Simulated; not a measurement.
**AlN (quintet): trial inputs and their diagnosis**

2 inputs are run for AlN (quintet) as typed; the log has to tell whether the result can be used and what must change.

Program: an electronic-structure code, Gaussian basis. Level of theory: the settings change from run to run. These are calculated values, not measurements.

16 further runs of the same task are left out: 4 that didn't finish, 12 set aside as unsound or not needed.

### Step 1. What is computed

The geometry is a PBE0/def2-TZVP stationary point (not a proven minimum) of the parent state, kept for this charge and spin.

2 atoms, charge 0, spin multiplicity 5.

Atoms are counted from 1 here; the program's logs count them from 0.

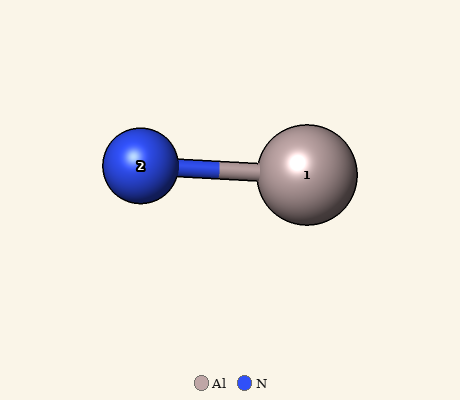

The geometry (aluminium light grey, nitrogen blue); atoms are numbered from 1 in the order of the file.

### Step 2. Attempt 1

in.yaml reads:

```yaml
crystal:
  periodic: [false, false, false]
  atoms:
    - {symbol: Al, position_ang: [0.000000, 0.000000, 0.000000]}
    - {symbol: N, position_ang: [0.000000, 0.000000, 1.789283]}
basis:
  gaussian: {orbitals: "6-31++G**"}
magnetization: {spin_polarized: false, initial_magnetization: 4}
correlation: {method: sc_nevpt2, electrons: outside_noble_gas, active_space: {window: {electrons: 6, orbitals: 6}, states: [{multiplicity: 5, irrep: 12, weights: [1]}]}}
scf: {omitted_lower_state_checks: [cluster_reference]}
```

Run with:

```bash
$ dft run in.yaml --threads 1 --pin off --events-out ev --progress --plain --max-ram 2393MiB
```

What it wrote:

```text
Functional definition: HF
  name "HF"
  cite "Fock, Z. Phys. 61, 126 (1930) doi:10.1007/BF01340294"
  parent pbe
  exchange = exact_x
  correlation = 0
these checks for a lower state are left out or cut short: cluster_reference
631 factors; integrals over basis functions are off by at most 2.5e-7 eV
mean field evaluation 1: about -8058.7276 eV, gradient 8.2e0 eV
mean field evaluation 2: about -8058.7511 eV, gradient 8.2e0 eV
mean field evaluation 4: about -8059.8766 eV, gradient 1.7e0 eV
mean field evaluation 8: about -8060.0087 eV, gradient 6.4e-1 eV
mean field evaluation 16: about -8060.0248 eV, gradient 1.8e-6 eV
mean field evaluation 32: about -8059.8871 eV, gradient 2.6e0 eV
mean field evaluation 64: about -8059.2595 eV, gradient 5.2e0 eV
mean field evaluation 96: about -8058.6920 eV, gradient 2.0e-4 eV
mean field -8060.02482059 eV, -296.2004488755 hartree, gradient 1.8e-6 eV, S^2 6.000000; 11 other end points of the search recorded, 0 dependent functions left out
reference -8060.02482059 eV, -296.2004488755 hartree; 12, 8 occupied and 30, 34 virtual orbitals, 631 factors
Error: the irrep 12 is not accepted for these orbitals, which take A1, B1, B2, A2, or 1 to 4
```

Wall time 0.57 s (1 thread of Arm Neoverse V2, shared host).

**Diagnosis.** The run stopped with an error. The symmetry label isn't in the molecule's group. To mend it, name an irrep that the log lists.

### Step 3. Attempt 2

in.yaml reads:

```yaml
crystal:
  periodic: [false, false, false]
  atoms:
    - {symbol: Al, position_ang: [0.000000, 0.000000, 0.000000]}
    - {symbol: N, position_ang: [0.000000, 0.000000, 1.789283]}
basis:
  gaussian: {orbitals: def2-SVPD}
magnetization: {spin_polarized: false, initial_magnetization: 4}
correlation: {active_space: {window: {electrons: 2, orbitals: 1}}}
```

Launched as before.

What it wrote:

```text
Functional definition: HF
  name "HF"
  cite "Fock, Z. Phys. 61, 126 (1930) doi:10.1007/BF01340294"
  parent pbe
  exchange = exact_x
  correlation = 0
406 factors; integrals over basis functions are off by at most 7.5e-4 eV
mean field evaluation 1: about -8055.9749 eV, gradient 8.2e0 eV
mean field evaluation 2: about -8056.0032 eV, gradient 8.3e0 eV
mean field evaluation 4: about -8056.8520 eV, gradient 2.0e0 eV
mean field evaluation 8: about -8057.0017 eV, gradient 1.1e-1 eV
mean field evaluation 16: about -8056.0324 eV, gradient 7.3e0 eV
mean field evaluation 32: about -8056.9938 eV, gradient 5.6e-1 eV
mean field -8057.00186244 eV, -296.0893572126 hartree, gradient 1.4e-6 eV, S^2 6.000000; 6 other end points of the search recorded, 0 dependent functions left out
reference -8057.00186244 eV, -296.0893572126 hartree; 12, 8 occupied and 32, 36 virtual orbitals, 406 factors
Error: 2 electrons in 1 orbitals form no window around the highest filled level of the reference
```

It took 0.3 s on 1 thread of Arm Neoverse V2, shared host.

**Diagnosis.** The run stopped with an error. The active window can't be built from these electrons and orbitals. Fix: choose counts that fit the spin, the electrons and the basis.

### Step 4. Summary

```csv
attempt,level,ended,cause,time
1,"NEVPT2(6,6)/6-31++G**",stopped by an error,the symmetry label isn't in the molecule's group,0.57 s
2,"CASSCF(2,1)/def2-SVPD",stopped by an error,the active window can't be built from these electrons and orbitals,0.3 s
```

2 stopped by an error.
